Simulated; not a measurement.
# V_O (site 2) (+2) in a 88-atom cell of Sc2Si2O7 (C2/m)

Wanted: the geometry of V_O (site 2) at charge +2 in Sc2Si2O7 (C2/m), and the states that it brings. We take a cell of 88 host atoms with 1 O taken out.

Calculated with an electronic-structure code; plane-wave PAW DFT, PBEsol; relaxation and single points of a defect supercell at fixed charge in a uniform background.

## (1) Set-up

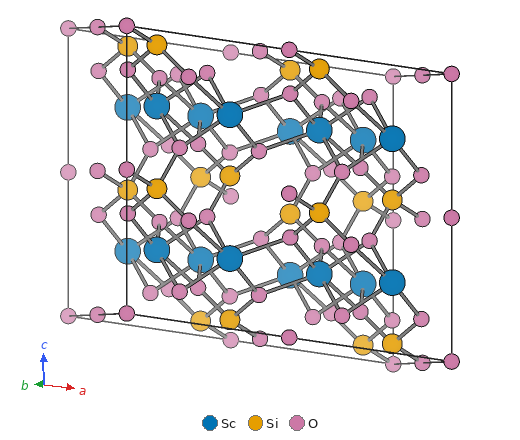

Start, viewed slightly off an axis; scandium blue, silicon orange, oxygen pink. Bonds to atoms that aren't drawn are left out. Some periodic images of atoms are drawn too.

The cell holds 87 atoms: 16 Sc, 16 Si and 55 O. Its edges and angles: a = 10.679 Å, b = 10.679 Å, c = 9.390 Å, α = 97.6°, β = 97.6°, γ = 105.3°. It derives from Sc2Si2O7 (space group C2/m). Nearest the centre at fractional (0.500, 0.500, 0.250): Si4 at 1.62 Å, Si69 at 1.62 Å, O76 at 2.55 Å, O10 at 2.55 Å, O8 at 2.63 Å, O72 at 2.63 Å, O5 at 2.63 Å, O73 at 2.63 Å. The cell carries charge +2.

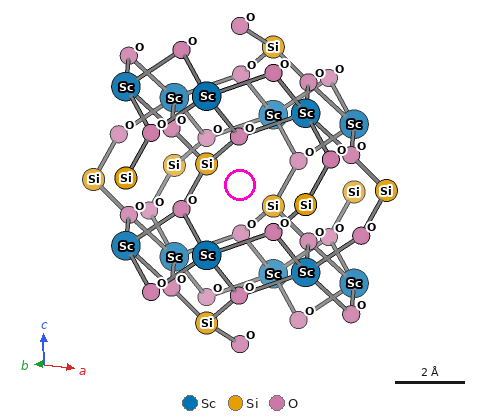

The atoms within 5 Å of the centre. A ring marks the centre wherever it is empty.

Coordinates:

```xyz
87
Lattice="6.4794 -8.4892 -0.0015 6.4794 8.4892 -0.0015 -2.0569 0.0000 9.1623" Properties=species:S:1:pos:R:3 pbc="T T T"
Sc    3.2397    1.6168   -0.0007
Sc    3.2397   -1.6168   -0.0007
Si    1.0461    0.0000    1.8655
Si    4.4048    0.0000    2.7142
O     4.1369   -1.3483    3.6095
O     1.3140   -1.3483    0.9702
O     1.3140    1.3483    0.9702
O     4.1369    1.3483    3.6095
O    -0.5142    0.0000    2.2906
O     3.6212    0.0000    1.2753
O     1.8298    0.0000    3.3044
Sc    2.2112    1.6168    4.5804
Sc    2.2112   -1.6168    4.5804
Si    0.0176    0.0000    6.4466
Si    3.3764    0.0000    7.2953
O     3.1085   -1.3483    8.1906
O     0.2855   -1.3483    5.5514
O     0.2855    1.3483    5.5514
O     3.1085    1.3483    8.1906
O    -1.5427    0.0000    6.8717
O     2.5927    0.0000    5.8564
O     0.8013    0.0000    7.8855
Sc    6.4794    5.8614   -0.0015
Sc    6.4794    2.6279   -0.0015
Si    4.2858    4.2446    1.8647
Si    7.6445    4.2446    2.7135
O     7.3766    2.8964    3.6087
O     4.5537    2.8964    0.9695
O     4.5537    5.5929    0.9695
O     7.3766    5.5929    3.6087
O     2.7255    4.2446    2.2898
O     6.8609    4.2446    1.2745
O     5.0695    4.2446    3.3036
Sc    5.4509    5.8614    4.5797
Sc    5.4509    2.6279    4.5797
Si    3.2573    4.2446    6.4459
Si    6.6161    4.2446    7.2946
O     6.3482    2.8964    8.1899
O     3.5252    2.8964    5.5506
O     3.5252    5.5929    5.5506
O     6.3482    5.5929    8.1899
O     1.6970    4.2446    6.8710
O     5.8324    4.2446    5.8557
O     4.0410    4.2446    7.8848
Sc    6.4794   -2.6279   -0.0015
Sc    6.4794   -5.8614   -0.0015
Si    4.2858   -4.2446    1.8647
Si    7.6445   -4.2446    2.7135
O     7.3766   -5.5929    3.6087
O     4.5537   -5.5929    0.9695
O     4.5537   -2.8964    0.9695
O     7.3766   -2.8964    3.6087
O     2.7255   -4.2446    2.2898
O     6.8609   -4.2446    1.2745
O     5.0695   -4.2446    3.3036
Sc    5.4509   -2.6279    4.5797
Sc    5.4509   -5.8614    4.5797
Si    3.2573   -4.2446    6.4459
Si    6.6161   -4.2446    7.2946
O     6.3482   -5.5929    8.1899
O     3.5252   -5.5929    5.5506
O     3.5252   -2.8964    5.5506
O     6.3482   -2.8964    8.1899
O     1.6970   -4.2446    6.8710
O     5.8324   -4.2446    5.8557
O     4.0410   -4.2446    7.8848
Sc    9.7191    1.6168   -0.0022
Sc    9.7191   -1.6168   -0.0022
Si    7.5255    0.0000    1.8640
Si   10.8842    0.0000    2.7127
O    10.6164   -1.3483    3.6080
O     7.7934   -1.3483    0.9687
O     7.7934    1.3483    0.9687
O    10.6164    1.3483    3.6080
O    10.1006    0.0000    1.2738
O     8.3092    0.0000    3.3029
Sc    8.6906    1.6168    4.5789
Sc    8.6906   -1.6168    4.5789
Si    6.4970    0.0000    6.4451
Si    9.8558    0.0000    7.2939
O     9.5879   -1.3483    8.1891
O     6.7649   -1.3483    5.5499
O     6.7649    1.3483    5.5499
O     9.5879    1.3483    8.1891
O     4.9367    0.0000    6.8702
O     9.0721    0.0000    5.8550
O     7.2807    0.0000    7.8841
```

The host's dielectric constants go in as inputs: principal values (3.42, 3.63, 3.74) for the electrons alone, principal values (9.15, 10.01, 12.25) with the ions, computed on the host (DFPT, PBEsol).

The cell's shortest repeat is 9.4 Å.

## (2) Relaxation, PBEsol

Random displacements of about 0.08 Å break the site symmetry at the start, so that the relaxation can reach a distorted minimum if there is one. Forces are taken at one point at (¼, ¼, ¼). The cell holds 2 electrons fewer than the neutral one, with a uniform background that keeps it neutral on the whole.

qp2.relax/input.yaml reads:

```yaml
crystal:
  lattice:
    - [3.23970323, -4.24461095, -0.00073811]
    - [3.23970323, 4.24461095, -0.00073811]
    - [-1.02847496, 0.0, 4.58114321]
  atoms:
    - { symbol: Sc, position: [0.30955155, 0.69044845, 0.0] }
    - { symbol: Sc, position: [0.69044845, 0.30955155, 0.0] }
    - { symbol: Si, position: [0.22609823, 0.22609823, 0.40727972] }
    - { symbol: Si, position: [0.77390177, 0.77390177, 0.59272028] }
    - { symbol: O, position: [0.92239683, 0.60475754, 0.78813992] }
    - { symbol: O, position: [0.39524246, 0.07760317, 0.21186008] }
    - { symbol: O, position: [0.07760317, 0.39524246, 0.21186008] }
    - { symbol: O, position: [0.60475754, 0.92239683, 0.78813992] }
    - { symbol: O, position: [0.0, 0.0, 0.5] }
    - { symbol: O, position: [0.60309076, 0.60309076, 0.27857104] }
    - { symbol: O, position: [0.39690924, 0.39690924, 0.72142896] }
  supercell: [2, 2, 2]
  defects: [{ vacancy: 74 }]
total_charge: 2
basis:
  ecutwfc: 420
  xc_grid: 2
hamiltonian:
  xc: pbesol
kpoints:
  mp_grid: { grid: [1, 1, 1], shift: [0.25, 0.25, 0.25] }
scf:
  occupations: { method: fixed }
  max_iter: 80
output:
  forces: true
  charged_corrections:
    epsilon: [[3.73, 0.0, 0.05], [0.0, 3.63, 0.0], [0.05, 0.0, 3.43]]
    static_epsilon: [[12.14, 0.0, -0.56], [0.0, 10.01, 0.0], [-0.56, 0.0, 9.26]]
relax:
  f_tol: 0.02
  max_steps: 80
  random_displacement: { amplitude: 0.08, seed: 5303 }
checkpoint:
  write: "../qp2.relax.run"
  compress: false
  write_wavefunctions: true
  write_every: 100000
```

Launch:

```
> dft run input.yaml --threads 4 --pin off --max-ram 6594MiB --backend cpu --events-out ev --progress --plain --runs-dir out
```

Numbers of over 12 decimals in the logs are rounded to 6 here.

The log of the run:

```text
[... repeated set-up lines and file paths are left out, and long positions are rounded to six places ...]
Engine: dft, aarch64-unknown-linux-gnu
Pseudopotentials: kind: paw
Pseudopotential: Sc, paw, valence charge 11, recommended cutoff 420 eV (normal), Sc.paw
Pseudopotential: Si, paw, valence charge 4, recommended cutoff 420 eV (normal), Si.paw
Pseudopotential: O, paw, valence charge 6, recommended cutoff 420 eV (normal), O.paw
Functional definition: PBEsol
  exchange = pbesol_x
  correlation = pbesol_c
Crystal: 87 atoms, lattice volume = 1007.894 Å³
Basis set: ecut = 420 eV, 19713 PW (Γ), exchange–correlation on 144×144×128 points (8 copies of the dense FFT grid, shifted against one another)
Bands: 371, of which v1, the nominal top of the filled ones, is band 284 counted from 1 (283 counted from 0)
Symmetry: 1 space group operations
k-points: 1
Non-local potential: Sc, projectors of the file, l = 0: 3, l = 1: 2, l = 2: 3, l = 3: 1
Non-local potential: Si, projectors of the file, l = 0: 2, l = 1: 2, l = 2: 2
Non-local potential: O, projectors of the file, l = 0: 2, l = 1: 2, l = 2: 1
PAW form: soft (Blöchl's): semilocal exchange-correlation on the pseudo side does not see the compensation charge
PAW frozen core: Sc, regenerated for the run's functional, and the local potential with it (the file was generated under x = pbe(κ = 0.804, μ = 0.219515), c = pbe(β = 0.066725))
PAW frozen core: Si, regenerated for the run's functional, and the local potential with it (the file was generated under x = pbe(κ = 0.804, μ = 0.219515), c = pbe(β = 0.066725))
PAW frozen core: O, regenerated for the run's functional, and the local potential with it (the file was generated under x = pbe(κ = 0.804, μ = 0.219515), c = pbe(β = 0.066725))
PAW one-centre angular grid: Sc, 590 points (default); XC on 64 Gauss nodes
PAW one-centre angular grid: Si, 110 points (default); XC on 64 Gauss nodes
PAW one-centre angular grid: O, 110 points (default); XC on 64 Gauss nodes
Initial density: superposition of atomic densities (neutral atoms scaled as one to the charged cell's electrons: chi_scale 0, normalization atom), corrected by the library's trained network
Initial wavefunctions: pseudopotential atomic-orbital guess
Functional: x = pbesol(κ = 0.804, μ = 0.123457), c = pbesol(β = 0.046)
SCF iter   1: F=—  HF=-74720.736210 eV  |F-HF|=—  |Δ(HF+E_count)|=         —  Δρ=1.52e-2  dr2=7.98e0  ethr=1.77e-3  ⟨swp⟩=5.0  Hψ=1120  notcnv=0  defer=85
preconditioner: auto → Resta (q_TF=auto, 2.480 Å⁻¹)  ε∞=4.0  [insulator: Δε(μ)=1.215 eV  Ē_g=15.742 eV  n_scr=258 (ndim 8)  ℏωp=27.1 eV  f_vac=0.045  ε∞_Penn≈4.0]
SCF iter   2: F=—  HF=-74718.905836 eV  |F-HF|=—  |Δ(HF+E_count)|=    1.83e0  Δρ=7.46e-3  dr2=7.22e-1  ethr=1.40e-3  ⟨swp⟩=3.0  Hψ=546  notcnv=0  defer=85
SCF iter   3: F=—  HF=-74718.870398 eV  |F-HF|=—  |Δ(HF+E_count)|=   3.54e-2  Δρ=8.20e-3  dr2=1.18e0  ethr=1.27e-4  ⟨swp⟩=3.0  Hψ=560  notcnv=0  defer=85
SCF iter   4: F=—  HF=-74718.913799 eV  |F-HF|=—  |Δ(HF+E_count)|=   4.34e-2  Δρ=1.68e-2  dr2=6.52e0  ethr=1.27e-4  ⟨swp⟩=3.0  Hψ=466  notcnv=0  defer=85  recentre
SCF iter   5: F=—  HF=-74718.801702 eV  |F-HF|=—  |Δ(HF+E_count)|=   1.12e-1  Δρ=5.86e-3  dr2=5.02e-1  ethr=1.27e-4  ⟨swp⟩=3.0  Hψ=387  notcnv=0  defer=85
SCF iter   6: F=—  HF=-74718.804414 eV  |F-HF|=—  |Δ(HF+E_count)|=   2.71e-3  Δρ=5.82e-3  dr2=8.22e-1  ethr=8.84e-5  ⟨swp⟩=2.0  Hψ=293  notcnv=0  defer=84
SCF iter   7: F=—  HF=-74718.758210 eV  |F-HF|=—  |Δ(HF+E_count)|=   4.62e-2  Δρ=4.17e-3  dr2=2.66e-1  ethr=8.84e-5  ⟨swp⟩=3.0  Hψ=294  notcnv=0  defer=84
SCF iter   8: F=—  HF=-74718.744578 eV  |F-HF|=—  |Δ(HF+E_count)|=   1.36e-2  Δρ=2.53e-3  dr2=1.15e-1  ethr=4.68e-5  ⟨swp⟩=1.0  Hψ=291  notcnv=0  defer=84
SCF iter   9: F=—  HF=-74718.739768 eV  |F-HF|=—  |Δ(HF+E_count)|=   4.81e-3  Δρ=3.29e-3  dr2=2.27e-1  ethr=2.02e-5  ⟨swp⟩=2.0  Hψ=294  notcnv=0  defer=84
SCF iter  10: F=—  HF=-74718.740784 eV  |F-HF|=—  |Δ(HF+E_count)|=   1.02e-3  Δρ=2.35e-3  dr2=1.05e-1  ethr=2.02e-5  ⟨swp⟩=2.0  Hψ=380  notcnv=0  defer=84
SCF iter  11: F=—  HF=-74718.739250 eV  |F-HF|=—  |Δ(HF+E_count)|=   1.53e-3  Δρ=1.90e-3  dr2=7.96e-2  ethr=1.86e-5  ⟨swp⟩=1.0  Hψ=288  notcnv=0  defer=83
SCF iter  12: F=—  HF=-74718.737865 eV  |F-HF|=—  |Δ(HF+E_count)|=   1.38e-3  Δρ=1.29e-3  dr2=3.53e-2  ethr=1.40e-5  ⟨swp⟩=1.0  Hψ=288  notcnv=0  defer=83
SCF iter  13: F=—  HF=-74718.737200 eV  |F-HF|=—  |Δ(HF+E_count)|=   6.66e-4  Δρ=4.69e-4  dr2=4.98e-3  ethr=6.22e-6  ⟨swp⟩=1.0  Hψ=288  notcnv=0  defer=83
SCF iter  14: F=—  HF=-74718.739061 eV  |F-HF|=—  |Δ(HF+E_count)|=   1.86e-3  Δρ=1.19e-4  dr2=2.35e-4  ethr=8.76e-7  ⟨swp⟩=1.0  Hψ=288  notcnv=0  defer=83
SCF iter  15: F=—  HF=-74718.739053 eV  |F-HF|=—  |Δ(HF+E_count)|=   8.12e-6  Δρ=6.31e-5  dr2=5.60e-5  ethr=4.14e-8  ⟨swp⟩=2.0  Hψ=454  notcnv=0  defer=83
SCF iter  16: F=—  HF=-74718.739053 eV  |F-HF|=—  |Δ(HF+E_count)|=   3.08e-7  Δρ=3.14e-5  dr2=1.41e-5  ethr=9.86e-9  ⟨swp⟩=1.0  Hψ=288  notcnv=0  defer=83
SCF iter  17: F=-74718.739047 eV  HF=-74718.739053 eV  |F-HF|=6.44e-6  |Δ(HF+E_count)|=   1.31e-7  Δρ=2.13e-5  dr2=7.39e-6  ethr=1.76e-9  ⟨swp⟩=4.0  Hψ=858  notcnv=0
SCF 1 converged in 17 iterations: F = -74718.739047 eV  dr2 = 7.39e-6
  greatest PAW one-centre occupation: 0.998 electrons in one spin orbital (limit 2), on the Sc atom at site 44 (counted from 0), in its partial waves of l = 0
relax step   1: F+E_penalty+E_count = -74718.73904695 eV  Δ(F+E_penalty+E_count) = +0.000e0 eV  max|allowed force component| = 6.220e0 eV/Å  Δτ_max = 0.0000 Å  (17 SCF iters, dr2 threshold 1.00e-5 eV, accepted)
[... the SCF cycles and remarks between the steps are left out from here to the last step ...]
relax step   2: F+E_penalty+E_count = -74723.75751020 eV  Δ(F+E_penalty+E_count) = -5.018e0 eV  max|allowed force component| = 4.131e0 eV/Å  Δτ_max = 0.1425 Å  (8 SCF iters, dr2 threshold 1.00e-4 eV, accepted)
relax step   3: F+E_penalty+E_count = -74727.37509437 eV  Δ(F+E_penalty+E_count) = -3.618e0 eV  max|allowed force component| = 2.866e0 eV/Å  Δτ_max = 0.1949 Å  (6 SCF iters, dr2 threshold 1.00e-4 eV, accepted)
relax step   4: F+E_penalty+E_count = -74728.61055927 eV  Δ(F+E_penalty+E_count) = -1.235e0 eV  max|allowed force component| = 2.242e0 eV/Å  Δτ_max = 0.2000 Å  (6 SCF iters, dr2 threshold 1.00e-4 eV, accepted)
relax step   5: F+E_penalty+E_count = -74729.53675265 eV  Δ(F+E_penalty+E_count) = -9.262e-1 eV  max|allowed force component| = 8.406e-1 eV/Å  Δτ_max = 0.1948 Å  (7 SCF iters, dr2 threshold 1.00e-4 eV, accepted)
relax step   6: F+E_penalty+E_count = -74729.92988918 eV  Δ(F+E_penalty+E_count) = -3.931e-1 eV  max|allowed force component| = 1.330e0 eV/Å  Δτ_max = 0.1948 Å  (7 SCF iters, dr2 threshold 9.94e-5 eV, accepted)
relax step   7: F+E_penalty+E_count = -74730.08317269 eV  Δ(F+E_penalty+E_count) = -1.533e-1 eV  max|allowed force component| = 1.578e-1 eV/Å  Δτ_max = 0.0793 Å  (5 SCF iters, dr2 threshold 1.00e-4 eV, accepted)
relax step   8: F+E_penalty+E_count = -74730.09044787 eV  Δ(F+E_penalty+E_count) = -7.275e-3 eV  max|allowed force component| = 2.342e-2 eV/Å  Δτ_max = 0.0268 Å  (6 SCF iters, dr2 threshold 1.56e-6 eV, accepted)
SCF iter   1: F=—  HF=-74730.089859 eV  |F-HF|=—  |Δ(HF+E_count)|=         —  Δρ=2.40e-4  dr2=4.03e-4  ethr=7.46e-7  ⟨swp⟩=4.0  Hψ=674  notcnv=0  defer=85
SCF iter   2: F=—  HF=-74730.089782 eV  |F-HF|=—  |Δ(HF+E_count)|=   7.66e-5  Δρ=1.31e-4  dr2=1.22e-4  ethr=7.10e-8  ⟨swp⟩=1.0  Hψ=379  notcnv=0  defer=82
SCF iter   3: F=—  HF=-74730.089731 eV  |F-HF|=—  |Δ(HF+E_count)|=   5.11e-5  Δρ=4.63e-5  dr2=1.61e-5  ethr=2.15e-8  ⟨swp⟩=2.0  Hψ=505  notcnv=0  defer=82
SCF iter   4: F=—  HF=-74730.090649 eV  |F-HF|=—  |Δ(HF+E_count)|=   9.18e-4  Δρ=1.24e-5  dr2=9.51e-7  ethr=2.84e-9  ⟨swp⟩=2.0  Hψ=509  notcnv=0  defer=82
SCF iter   5: F=—  HF=-74730.090650 eV  |F-HF|=—  |Δ(HF+E_count)|=   2.40e-7  Δρ=3.80e-6  dr2=1.26e-7  ethr=1.67e-10  ⟨swp⟩=2.0  Hψ=506  notcnv=0  defer=82
SCF iter   6: F=-74730.090650 eV  HF=-74730.090650 eV  |F-HF|=1.99e-9  |Δ(HF+E_count)|=   3.06e-8  Δρ=1.67e-6  dr2=1.99e-8  ethr=1.76e-11  ⟨swp⟩=4.0  Hψ=1077  notcnv=0
SCF 9 converged in 6 iterations: F = -74730.090650 eV  dr2 = 1.99e-8
relax step   9: F+E_penalty+E_count = -74730.09064957 eV  Δ(F+E_penalty+E_count) = -2.017e-4 eV  max|allowed force component| = 1.991e-3 eV/Å  Δτ_max = 0.0065 Å  (6 SCF iters, accepted)
NSCF: frozen V_eff on 1 k-points
the band table was solved once a step of the walk had ended and its energy, with any forces and stress, was formed, with the checks that follow a solve (1587 applications of the Hamiltonian). They found nothing against the state; [...]
SCF converged after 6 iterations
Free energy (F): -74730.090650 eV
Harris-Foulkes:  -74730.090650 eV  (|F-HF|=1.99e-9)
Internal energy: -74730.090650 eV  (E = F + TS)
E sigma→0 (E₀):  -74730.090650 eV
Fermi energy:    6.051218 eV
--- Per-component energies (eV) ---
  E_band       = -3345.175874
  E_kinetic    = 14638.961818
  E_local      = -36596.625886  (includes V_loc(G=0)·N_el)
  E_nonlocal   = 4301.340633
  E_hartree    = 13087.377540
  E_xc         = -6584.118902
  E_vxc        = -8013.505840  (∫ρ·V_xc dr)
  E_paw        = -31278.138168  (= ΣΔE_a)
  E_vpaw       = -3850.236347  (= ΣTr[D̂ρ^β])
  E_aug_tail   = 0.138875  (compensation charges beyond the density's cutoff)
  E_ewald      = -32303.536767
  E_core_change = 4.510206  (= ΣΔE_core)
  E_smearing   = -0.000000  (= −TS)
  E_closure    = 0.000000  (closes the sum)
  E_deformation_potential = 31.965624  (in the stress; not in F)
  Σ components = -74730.090650   (vs F -74730.090650, Δ=0.00e0)
--- Forces (eV/Å), atoms counted from 1 ---
  atom   1  Sc    -0.00127376     0.00026779     0.00071764
  atom   2  Sc    -0.00048942     0.00004261    -0.00077477
  [... 1 atom left out ...]
  atom   4  Si    -0.00047933     0.00032572    -0.00068256
  atom   5  O     -0.00033914    -0.00027860     0.00014471
  [... 2 atoms left out ...]
  atom   8  O     -0.00003910     0.00017129    -0.00019929
  [... 1 atom left out ...]
  atom  10  O     -0.00034911     0.00042318    -0.00003037
  [... 16 atoms left out ...]
  atom  27  O     -0.00003782    -0.00017756    -0.00039049
  atom  28  O      0.00064900    -0.00142444     0.00042241
  [... 40 atoms left out ...]
  atom  69  Si     0.00093447    -0.00034239    -0.00027646
  [... 2 atoms left out ...]
  atom  72  O     -0.00079041     0.00003387    -0.00082951
  atom  73  O     -0.00073465    -0.00001673    -0.00055025
  [... 2 atoms left out ...]
  atom  76  O     -0.00065259     0.00033474     0.00028629
  [... 11 atoms left out ...]
  max |Σ_I F_I| component: 3.26e-5 eV/Å
--- Charged-cell corrections in eV (Makov–Payne, q = +2.000 e, ε = [[12.140, 0.000, -0.560], [0.000, 10.010, 0.000], [-0.560, 0.000, 9.260]]) ---
  F (periodic)     = -74730.090650  (uncorrected; the corrections below are reported, never added to it)
  E_corr1          = +0.789396  (monopole, q²α_M/2ε̄L, of the cell on which ε is isotropic)
  F Makov-Payne    = -74729.301253  (F + E_corr1; no measured alignment; for a localised charge, not one spread in a band: unchecked)
  no potential alignment in this run, which stands beside a crystal: run the host's input off dft write-host-input, and read the two finished runs by dft place-levels (neither reads a slab, a wire or a sheet, whose cell leaves a vacuum)
--- Band table (eV) ---
  k-point 0: bands = ["-41.1911", "-41.1910", "-41.1836", "-41.1834", [... 363 left out ...] "13.7481", "14.3035", "14.5220", "14.8074"]
--- Relaxed structure (9 steps of the walk, 9 accepted, 0 SCFs on fresh bases) ---
  F+E_penalty+E_count = -74730.09064957 eV   max|allowed force component| = 1.991e-3 eV/Å
  atoms:
    - { symbol: Sc, position: [0.156134, 0.349256, -0.004104] }
    - { symbol: Sc, position: [0.348481, 0.156959, -0.004064] }
    [... 1 atom left out ...]
    - { symbol: Si, position: [0.335848, 0.336655, 0.311526] }
    - { symbol: O, position: [0.459631, 0.299979, 0.395122] }
    [... 2 atoms left out ...]
    - { symbol: O, position: [0.299190, 0.460448, 0.395118] }
    [... 1 atom left out ...]
    - { symbol: O, position: [0.315545, 0.316349, 0.136348] }
    [... 16 atoms left out ...]
    - { symbol: O, position: [0.459367, 0.802974, 0.394672] }
    - { symbol: O, position: [0.196856, 0.540519, 0.104404] }
    [... 40 atoms left out ...]
    - { symbol: Si, position: [0.663244, 0.664054, 0.187585] }
    [... 2 atoms left out ...]
    - { symbol: O, position: [0.699931, 0.540272, 0.104001] }
    - { symbol: O, position: [0.539444, 0.700709, 0.104009] }
    [... 2 atoms left out ...]
    - { symbol: O, position: [0.683576, 0.684384, 0.362765] }
    [... 11 atoms left out ...]
```

Wall time 2.6 min (4 threads of Arm Neoverse V2, shared host); peak memory 2.3 GiB.

The steps of the relaxation:

```
step  energy less that of the first step (eV)  largest force component (eV/Å)
   1                                   0.0000                          6.2197
   2                                  -5.0185                          4.1312
   3                                  -8.6360                          2.8658
   4                                  -9.8715                          2.2416
   5                                 -10.7977                          0.8406
   6                                 -11.1908                          1.3300
   7                                 -11.3441                          0.1578
   8                                 -11.3514                          0.0234
   9                                 -11.3516                          0.0020
```

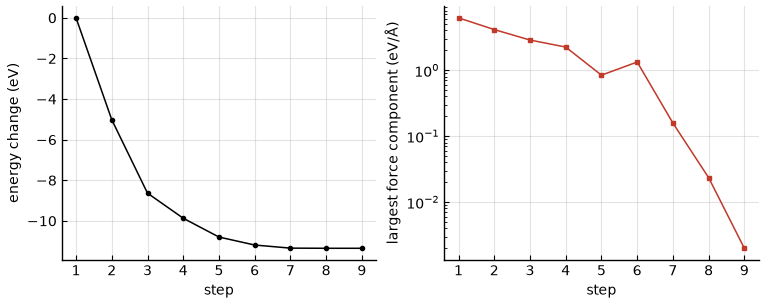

Energy and largest force along the relaxation.

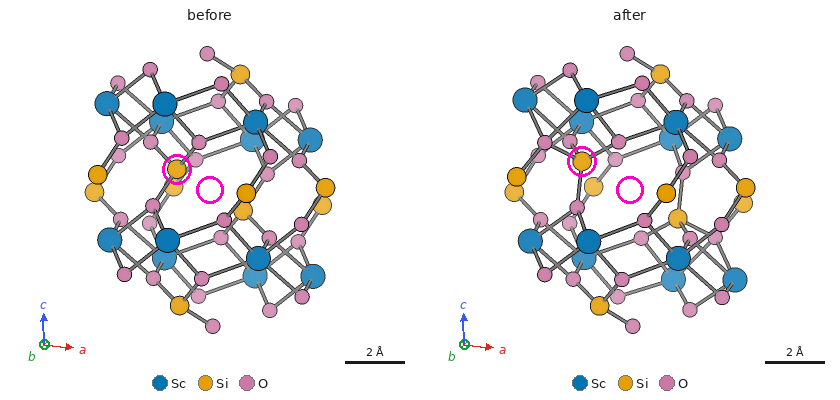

Before and after: the atoms that start within 5 Å of the centre. Si4, which moves most, is ringed if it is among them. A ring with no atom in it marks the empty centre.

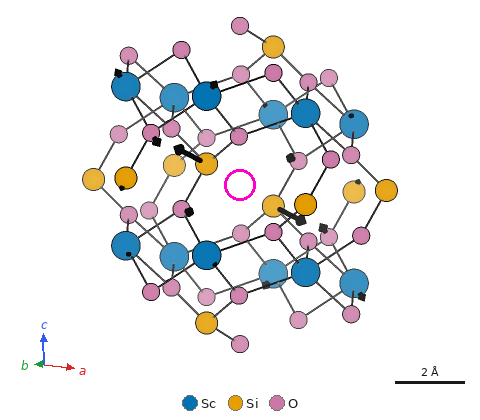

Displacements in the relaxation from the typed sites near the centre, exaggerated, the mean shift taken out; the longest in the cell stands for 0.70 Å. A ring marks the centre wherever it is empty.

The atoms that moved most (Å, from the sites as typed, ahead of the random displacement, the mean shift of all atoms taken out):

```
atom      dx     dy      dz  length
 Si4  -0.688  0.000   0.143   0.703
Si69   0.688  0.000  -0.143   0.703
 O75  -0.164  0.000   0.124   0.205
 O11   0.163  0.000  -0.124   0.205
 O10   0.192  0.000  -0.023   0.194
 O76  -0.192  0.000   0.023   0.193
Sc12  -0.029  0.103   0.121   0.162
Sc67   0.029  0.103  -0.121   0.162
```

The largest force component ends at 0.0020 eV/Å, within the tolerance of 0.02 eV/Å. The energy fell by 11.35 eV, counted from the randomly displaced start.

The atoms nearest to the centre after the run:

```
atom  distance (Å)
 Si4         2.318
Si69         2.321
 O76         2.387
 O10         2.390
  O5         2.655
 O72         2.660
  O8         2.662
 O73         2.667
```

Among the atoms that came to bonding distance: Si4–O11 1.75 Å (from 2.64); Si69–O75 1.75 Å (from 2.64).

(Continued in part 2 of 2.)

[Logs are printed without paths, hosts, clocks, repeated set-up lines and the standing remarks that a program may print on its own settings, such as how far it seeks lower states.]

[Hosts, paths, dates, database ids (printed as entryN), source tags and the programs' standing remarks are cut or masked in the printed files.]

[A defect's name tells the site on which it was built; relaxed atoms can leave that site.]

[For some hosts the program warned that the k-mesh of the response run may be too coarse for force constants and the static dielectric constant; such warnings are not shown here.]
